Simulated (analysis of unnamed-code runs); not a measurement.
# Polaron hop: hole on O in Al₂O₃

In Al₂O₃ (R3̄c) one electron was removed, and the hole traps itself on an O atom with the lattice distorted round it. The picture follows the energy (PBEsol+U, 80 atoms) while all atoms move in a straight line from the structure with the hole on one atom to that with it on another, 2.9 Å away, keeping the lowest state found at each point.

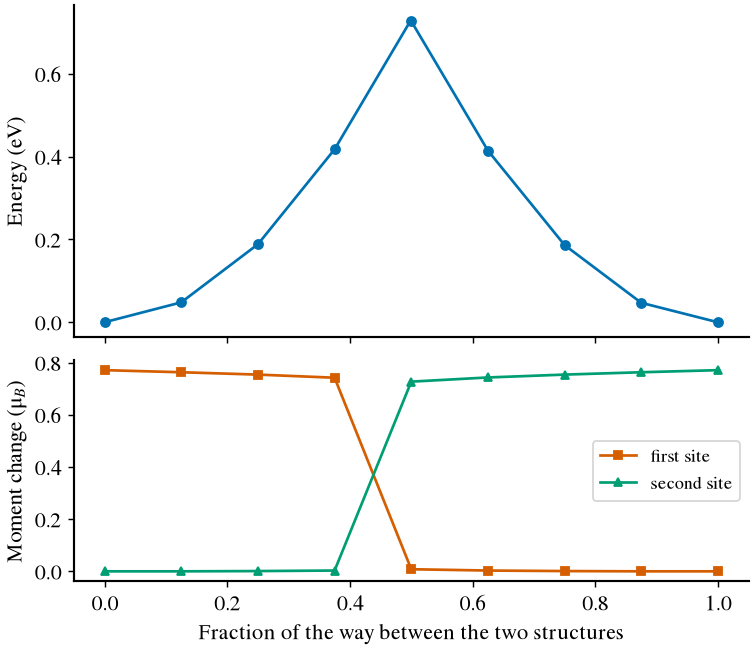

The energy rises to about 0.73 eV, where the state with the hole on the first atom crosses that with it on the second, 0.50 of the way along, and both ends are alike. At the start the hole sits on the first O atom, whose moment differs from that in the host by 0.77 μB; at the end it sits on the second. The straight line between the structures isn't the lowest path, and only a few of its points were run, so this is a rough figure for the barrier. Both the trapping and the barrier depend on the U that was chosen.

Unless a measurement is named, the values are calculated.

Measured cost of this study's runs, whether or not they are used above (Al2O3, 80 atoms, k-mesh 1×1×1, cutoff 420 eV), all on 8 threads of Arm Neoverse N1, shared host:

| run | level | charge | runs | wall time |
| --- | --- | --- | --- | --- |
| relaxation of atoms | PBEsol+U | 0 | 1 | 21 s |
| relaxation of atoms | PBEsol+U, spin-polarised | +1 | 2 | 90 s to 1.9 min each |
| SCF, from a saved state | PBEsol+U, spin-polarised | +1 | 10 | 17 to 22 s each |
| SCF | PBEsol+U, spin-polarised | +1 | 1 | 30 s |

Each time is that of one step. Some steps read the files of earlier runs, which need not all be listed here.
